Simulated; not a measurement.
# MgI₂: infrared and Raman lines

MgI₂, trigonal, space group P3̄m1 (No. 164); a = 4.076 Å and c = 6.677 Å. The modes were computed with LDA by linear response (a plane-wave cutoff of 1034 eV and 6 × 6 × 4 k-points). Each line is drawn with a width of 6 cm⁻¹, chosen for the plot; the lines are those of transverse modes, and the longitudinal ones of polar modes lie higher.

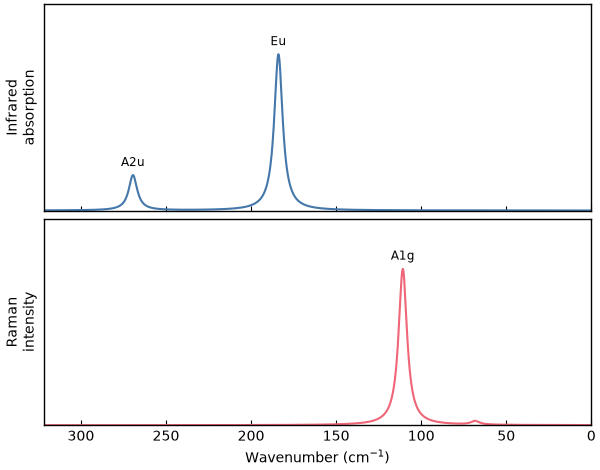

**At which wavenumber is the strongest infrared line?** 183.9 cm⁻¹.

**How many lines does the infrared spectrum show, counting those above 3 % of the strongest?** Two, although there are 6 optical modes at the zone centre.

**Is there a mode that shows in both spectra, and what does that say about the crystal?** No. That fits a crystal with a centre of inversion.

Measured cost: 4.3 min on 8 threads of Arm Neoverse V2, shared host (DFPT phonons and Raman tensors, LDA, MgI2, 3 atoms, k-mesh 6×6×4, cutoff 1034 eV).
